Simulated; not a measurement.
# Band structure of AgI

AgI (space group I4̄m2, No. 119), with a = 4.491 Å and c = 6.343 Å. The plot shows bands calculated with the LDA functional (a plane-wave cutoff of 420 eV and 8 × 8 × 8 k-points). Dots are the computed points. Zero is the top of the valence band.

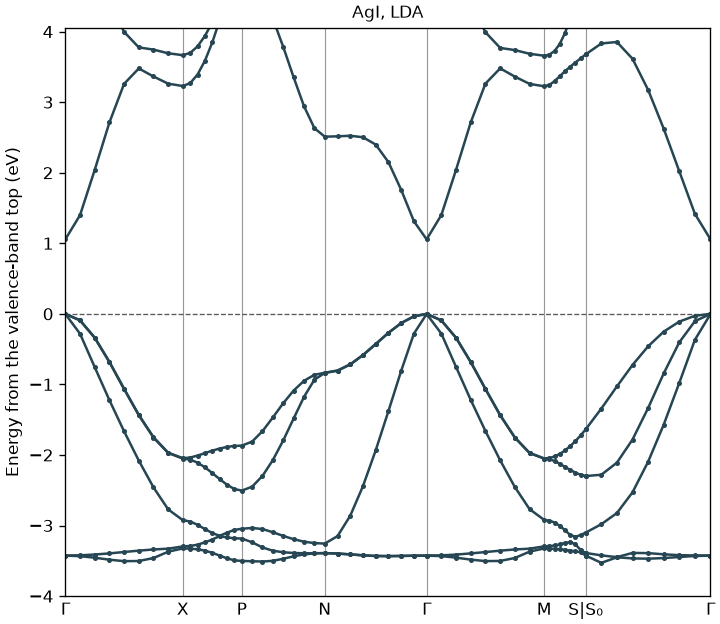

**Where on the path is the highest filled state?** At Γ.

**Where does the lowest empty state lie?** At Γ.

**Is the gap on this path direct, and how large is it?** Direct, 1.06 eV.

Gaps from LDA tend to fall short of measured ones, often by a third or more. The run leaves out spin–orbit coupling, which for I splits and shifts bands noticeably. The structure is taken as given: this run doesn't tell whether it is the form that the compound takes at room conditions.

Measured cost of the runs behind these results (LDA, AgI, 2 atoms, k-mesh 8×8×8, cutoff 420 eV), all on 2 threads of Arm Neoverse V2, shared host:

| run | dense mesh | wall time |
| --- | --- | --- |
| cell relaxation | – | 8.4 s |
| SCF, dense-mesh levels and bands, from a saved state | 16×16×16 | 25 s |
